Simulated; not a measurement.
# C2H5BOSi: a spread of methods and bases

Aim: run C2H5BOSi under a spread of inputs, and see what each costs and gives.

Computed with an electronic-structure code, Gaussian basis. Level: the settings change from run to run.

1 further run of the same task is left out (it didn't finish).

## 1. The relaxed structure

The geometry comes from an earlier relaxation with PBE0-D4 in a triple-zeta def2 set; it is a stationary point, not always the lowest conformer.

SMILES `BOC1=C[SiH2]1`, 10 atoms, charge 0, spin multiplicity 1.

Atoms are counted from 1 here; the program's logs count them from 0.

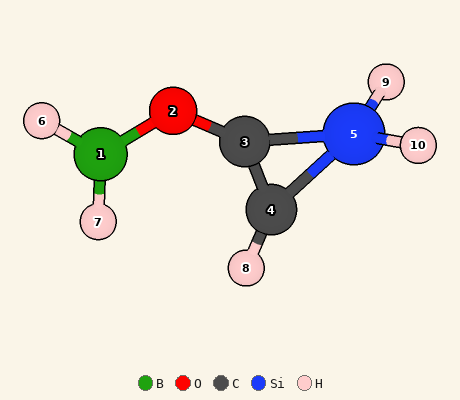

The geometry (boron green, oxygen red, carbon dark grey, silicon blue, hydrogen pink); atoms are numbered from 1 in the order of the file.

## 2. r2SCAN0/pcseg-2

Set apart from the defaults: multiplicity 3, atoms shaken by 0.03 Å, a point charge of -1.00 e beside it.

File in.yaml:

```yaml
crystal:
  periodic: [false, false, false]
  atoms:
    - {symbol: B, position_ang: [-1.788649, 1.155886, 0.377889]}
    - {symbol: O, position_ang: [-0.475003, 1.293323, 0.049754]}
    - {symbol: C, position_ang: [0.318074, 0.144928, -0.099882]}
    - {symbol: C, position_ang: [0.130751, -1.153265, -0.038067]}
    - {symbol: Si, position_ang: [1.874663, -0.586244, -0.405524]}
    - {symbol: H, position_ang: [-2.300650, 2.250617, 0.499969]}
    - {symbol: H, position_ang: [-2.327404, 0.115542, 0.558384]}
    - {symbol: H, position_ang: [-0.653782, -1.877523, 0.173502]}
    - {symbol: H, position_ang: [2.409857, -0.744589, -1.778016]}
    - {symbol: H, position_ang: [2.906520, -0.662839, 0.581121]}
basis:
  gaussian: {orbitals: pcseg-2, point_charges: [{charge: -1.00, position_ang: [5.529, 0.294, -0.709]}]}
magnetization: {spin_polarized: true, initial_magnetization: 2}
hamiltonian: {xc: {name: r2SCAN0}}
output: {forces: true}
```

Launch:

```
$ dft run in.yaml --threads 2 --pin off --events-out ev --progress --plain --max-ram 4352MiB
```

The log of the run, cut to the lines that bear on the results:

```text
Functional definition: r2SCAN0
  name "r2SCAN0"
  cite "Bursch, Neugebauer, Ehlert & Grimme, J. Chem. Phys. 156, 134105 (2022) doi:10.1063/5.0086040"
  cite "Furness, Kaplan, Ning, Perdew & Sun, J. Phys. Chem. Lett. 11, 8208 (2020) doi:10.1021/acs.jpclett.0c02405"
  cite "Furness, Kaplan, Ning, Perdew & Sun, J. Phys. Chem. Lett. 11, 9248 (2020) doi:10.1021/acs.jpclett.0c03077"
  parent r2scan
[...]
1207 factors; their error is unknown
[...]
mean field -12748.53536570 eV, -468.5000334218 hartree, gradient 2.8e-5 eV, S^2 2.022372; 2 other end points of the search recorded, 0 dependent functions left out
[...]
reference -12748.53538511 eV, -468.5000341352 hartree; 23, 21 occupied and 201, 203 virtual orbitals, 1207 factors
Total energy: -12748.53538511 eV, -468.5000341352 hartree
Atom 0 at    -1.788649     1.155886     0.377889 Å, force    -0.518813     1.259822     0.176436 eV/Å
Atom 1 at    -0.475003     1.293323     0.049754 Å, force     1.884941    -3.243951    -0.345223 eV/Å
Atom 2 at     0.318074     0.144928    -0.099882 Å, force    -0.747163    11.742014    -0.088294 eV/Å
Atom 3 at     0.130751    -1.153265    -0.038067 Å, force    -1.666673    -8.852035     0.476995 eV/Å
Atom 4 at     1.874663    -0.586244    -0.405524 Å, force     1.017599    -0.359067    -0.991164 eV/Å
Atom 5 at    -2.300650     2.250617     0.499969 Å, force    -0.163540    -0.552105     0.001284 eV/Å
Atom 6 at    -2.327404     0.115542     0.558384 Å, force     0.039243    -0.206217    -0.038373 eV/Å
Atom 7 at    -0.653782    -1.877523     0.173502 Å, force     0.384911     0.410520    -0.053846 eV/Å
Atom 8 at     2.409857    -0.744589    -1.778016 Å, force    -0.321836    -0.000748     0.057709 eV/Å
Atom 9 at     2.906520    -0.662839     0.581121 Å, force     0.449813    -0.087538     0.768469 eV/Å
Dipole moment:     1.142639    -0.465207    -0.182462 e Å
```

Wall time 49 s (2 threads of Arm Neoverse N1, shared host); peak memory 0.7 GiB.

Largest force 11.766 eV/Å, dipole 5.99 D, ⟨S²⟩ 2.022.

## 3. rPW86-PBE/6-31G

This run has charge +1, multiplicity 2.

File in.yaml:

```yaml
crystal:
  periodic: [false, false, false]
  atoms:
    - {symbol: B, position_ang: [-1.792661, 1.206579, 0.399471]}
    - {symbol: O, position_ang: [-0.473738, 1.281651, 0.078807]}
    - {symbol: C, position_ang: [0.290872, 0.174937, -0.073360]}
    - {symbol: C, position_ang: [0.159077, -1.146660, -0.004630]}
    - {symbol: Si, position_ang: [1.855516, -0.638319, -0.425666]}
    - {symbol: H, position_ang: [-2.361157, 2.250307, 0.505990]}
    - {symbol: H, position_ang: [-2.321052, 0.144932, 0.558401]}
    - {symbol: H, position_ang: [-0.617533, -1.870660, 0.201919]}
    - {symbol: H, position_ang: [2.387364, -0.760290, -1.805576]}
    - {symbol: H, position_ang: [2.956413, -0.693676, 0.567744]}
basis:
  gaussian: {orbitals: 6-31G}
total_charge: 1
magnetization: {spin_polarized: true, initial_magnetization: 1}
hamiltonian: {xc: {name: rPW86-PBE}}
output: {forces: true}
```

Same command.

The log of the run, cut to the lines that bear on the results:

```text
Functional definition: rPW86-PBE
  name "rPW86-PBE"
  cite "Murray, Lee & Langreth, J. Chem. Theory Comput. 5, 2754 (2009) doi:10.1021/ct900365q"
  cite "Perdew, Burke & Ernzerhof, Phys. Rev. Lett. 77, 3865 (1996) doi:10.1103/PhysRevLett.77.3865"
  parent pbe
[...]
755 factors; integrals over basis functions are off by at most 2.6e-4 eV
[...]
mean field -12760.44370260 eV, -468.9376567313 hartree, gradient 2.5e-6 eV, S^2 0.753654; 6 other end points of the search recorded, 0 dependent functions left out
[...]
reference -12760.44379890 eV, -468.9376602702 hartree; 22, 21 occupied and 37, 38 virtual orbitals, 755 factors
Total energy: -12760.44379890 eV, -468.9376602702 hartree
Atom 0 at    -1.792661     1.206579     0.399471 Å, force    -3.758062     0.427153     0.822240 eV/Å
Atom 1 at    -0.473738     1.281651     0.078807 Å, force     3.232536    -0.455756    -0.488662 eV/Å
Atom 2 at     0.290872     0.174937    -0.073360 Å, force    -0.636827     4.829945    -0.209598 eV/Å
Atom 3 at     0.159077    -1.146660    -0.004630 Å, force    -2.048358    -4.132132     0.405116 eV/Å
Atom 4 at     1.855516    -0.638319    -0.425666 Å, force     2.828565    -0.185450    -0.492993 eV/Å
Atom 5 at    -2.361157     2.250307     0.505990 Å, force     0.075087    -0.160404    -0.133712 eV/Å
Atom 6 at    -2.321052     0.144932     0.558401 Å, force     0.117081    -0.008073     0.073717 eV/Å
Atom 7 at    -0.617533    -1.870660     0.201919 Å, force    -0.090271    -0.244824     0.152744 eV/Å
Atom 8 at     2.387364    -0.760290    -1.805576 Å, force     0.007039    -0.011191    -0.558235 eV/Å
Atom 9 at     2.956413    -0.693676     0.567744 Å, force     0.273210    -0.059268     0.429382 eV/Å
Dipole moment:     0.201265    -0.478234    -0.052397 e Å
```

Wall time 24 s (2 threads of Arm Neoverse N1, shared host).

Largest force 4.876 eV/Å, ⟨S²⟩ 0.754.

## 4. RPA/cc-pVTZ

Edit in.yaml of step 3 so:

```diff
@@ -14,6 +14,4 @@
 basis:
-  gaussian: {orbitals: 6-31G}
-total_charge: 1
-magnetization: {spin_polarized: true, initial_magnetization: 1}
-hamiltonian: {xc: {name: rPW86-PBE}}
-output: {forces: true}
+  gaussian: {orbitals: cc-pVTZ}
+hamiltonian: {xc: {name: r2SCAN}}
+correlation: {method: rpa}
```

The command is unchanged.

The log of the run, cut to the lines that bear on the results:

```text
Functional definition: r2SCAN
  name "r2SCAN"
  cite "Furness, Kaplan, Ning, Perdew & Sun, J. Phys. Chem. Lett. 11, 8208 (2020) doi:10.1021/acs.jpclett.0c02405"
  cite "Furness, Kaplan, Ning, Perdew & Sun, J. Phys. Chem. Lett. 11, 9248 (2020) doi:10.1021/acs.jpclett.0c03077"
  parent r2scan
[...]
1299 factors; integrals over basis functions are off by at most 1.1e-3 eV
[...]
mean field -12753.22897899 eV, -468.6725205288 hartree, gradient 4.9e-6 eV, S^2 0.000000; 0 other end points of the search recorded, 0 dependent functions left out
9 core orbitals not correlated: weight in the atoms' cores, before any rotation towards them, 1.000 or more for the frozen orbitals, at most 0.000 for the correlated occupied ones
reference -12710.81900876 eV, -467.1139828694 hartree; 13, 13 occupied and 202, 202 virtual orbitals, 1299 factors
Total energy: -12743.90777986 eV, -468.3299727789 hartree
```

Run time: 19 s. Hardware: 2 threads of Arm Neoverse N1, shared host; peak memory 0.49 GiB.

## 5. B97/aug-cc-pVTZ

Set apart from the defaults: unrestricted orbitals, a point charge of -1.00 e beside it.

Edit in.yaml of step 4 so:

```diff
@@ -14,4 +14,5 @@
 basis:
-  gaussian: {orbitals: cc-pVTZ}
-hamiltonian: {xc: {name: r2SCAN}}
-correlation: {method: rpa}
+  gaussian: {orbitals: aug-cc-pVTZ, point_charges: [{charge: -1.00, position_ang: [5.980, -0.975, 0.192]}]}
+magnetization: {spin_polarized: true, initial_magnetization: 0}
+hamiltonian: {xc: {name: B97}}
+output: {forces: true}
```

The command is unchanged.

The log of the run, cut to the lines that bear on the results:

```text
Functional definition: B97
  name "B97"
  cite "Becke, J. Chem. Phys. 107, 8554 (1997) doi:10.1063/1.475007"
[...]
      + integral(e_c_pw_opposite_spin*poly(b97_u_opposite, cos0, cos1, cos2))
1514 factors; their error is unknown
[...]
mean field -12754.36001455 eV, -468.7140853190 hartree, gradient 8.1e-5 eV, S^2 0.000000; 0 other end points of the search recorded, 0 dependent functions left out
[...]
reference -12754.36005939 eV, -468.7140869667 hartree; 22, 22 occupied and 327, 327 virtual orbitals, 1514 factors
Total energy: -12754.36005939 eV, -468.7140869667 hartree
Atom 0 at    -1.792661     1.206579     0.399471 Å, force     0.095616     0.016979    -0.008643 eV/Å
Atom 1 at    -0.473738     1.281651     0.078807 Å, force    -0.634416     0.562419     0.139936 eV/Å
Atom 2 at     0.290872     0.174937    -0.073360 Å, force     0.174947    -0.290010    -0.130698 eV/Å
Atom 3 at     0.159077    -1.146660    -0.004630 Å, force    -0.547594    -0.266734     0.050123 eV/Å
Atom 4 at     1.855516    -0.638319    -0.425666 Å, force     1.477135    -0.098913     0.063835 eV/Å
Atom 5 at    -2.361157     2.250307     0.505990 Å, force    -0.055153     0.019292     0.009181 eV/Å
Atom 6 at    -2.321052     0.144932     0.558401 Å, force    -0.054610     0.042120     0.008429 eV/Å
Atom 7 at    -0.617533    -1.870660     0.201919 Å, force    -0.064405    -0.006934     0.033681 eV/Å
Atom 8 at     2.387364    -0.760290    -1.805576 Å, force    -0.153726     0.009996    -0.095902 eV/Å
Atom 9 at     2.956413    -0.693676     0.567744 Å, force    -0.066489     0.003884    -0.051693 eV/Å
Dipole moment:     0.447643    -0.265182     0.016769 e Å
```

It took 72 s on 2 threads of Arm Neoverse N1, shared host; peak memory 1 GiB.

Largest force 1.482 eV/Å, dipole 2.50 D, ⟨S²⟩ 0.000.

## 6. PBE-QIDH/aug-pcseg-2

This run has the search for lower states set to light.

Edit in.yaml of step 5 so:

```diff
@@ -14,5 +14,5 @@
 basis:
-  gaussian: {orbitals: aug-cc-pVTZ, point_charges: [{charge: -1.00, position_ang: [5.980, -0.975, 0.192]}]}
-magnetization: {spin_polarized: true, initial_magnetization: 0}
-hamiltonian: {xc: {name: B97}}
+  gaussian: {orbitals: aug-pcseg-2}
+hamiltonian: {xc: {name: PBE-QIDH}}
+scf: {lower_state_search: light}
 output: {forces: true}
```

Launched as before.

The log of the run, cut to the lines that bear on the results:

```text
Functional definition: PBE-QIDH
  name "PBE-QIDH"
  cite "Brémond, Sancho-García, Pérez-Jiménez & Adamo, J. Chem. Phys. 141, 031101 (2014) doi:10.1063/1.4890314"
  cite "Perdew, Burke & Ernzerhof, Phys. Rev. Lett. 77, 3865 (1996) doi:10.1103/PhysRevLett.77.3865"
[...]
2164 factors; integrals over basis functions are off by at most 8.1e-4 eV
[...]
mean field -12736.65299036 eV, -468.0633641823 hartree, gradient 3.5e-6 eV, S^2 0.000000; 0 other end points of the search recorded, 0 dependent functions left out
9 core orbitals not correlated: weight in the atoms' cores, before any rotation towards them, 1.000 or more for the frozen orbitals, at most 0.000 for the correlated occupied ones
reference -12736.65300965 eV, -468.0633648913 hartree; 13, 13 occupied and 327, 327 virtual orbitals, 2164 factors
second order -23.33260357 eV of doubles, -0.00000000 eV of singles
[...]
Atom 0 at    -1.792661     1.206579     0.399471 Å, force     0.005987    -0.007483    -0.001188 eV/Å
Atom 1 at    -0.473738     1.281651     0.078807 Å, force    -0.069901    -0.093079     0.019505 eV/Å
Atom 2 at     0.290872     0.174937    -0.073360 Å, force     0.045550     0.055929    -0.012266 eV/Å
Atom 3 at     0.159077    -1.146660    -0.004630 Å, force    -0.044961    -0.118340     0.014141 eV/Å
Atom 4 at     1.855516    -0.638319    -0.425666 Å, force    -0.038829     0.007049     0.009097 eV/Å
Atom 5 at    -2.361157     2.250307     0.505990 Å, force     0.076596    -0.158034    -0.013920 eV/Å
Atom 6 at    -2.321052     0.144932     0.558401 Å, force     0.081929     0.140929    -0.023871 eV/Å
Atom 7 at    -0.617533    -1.870660     0.201919 Å, force     0.135027     0.153118    -0.036803 eV/Å
Atom 8 at     2.387364    -0.760290    -1.805576 Å, force    -0.060873     0.014000     0.167895 eV/Å
Atom 9 at     2.956413    -0.693676     0.567744 Å, force    -0.130525     0.005912    -0.122589 eV/Å
Dipole moment:     0.007654    -0.198605     0.003914 e Å
```

It took 2 min on 2 threads of Arm Neoverse N1, shared host; peak memory 1.6 GiB.

Largest force 0.207 eV/Å, dipole 0.95 D.

(Continued in part 2 of 2.)
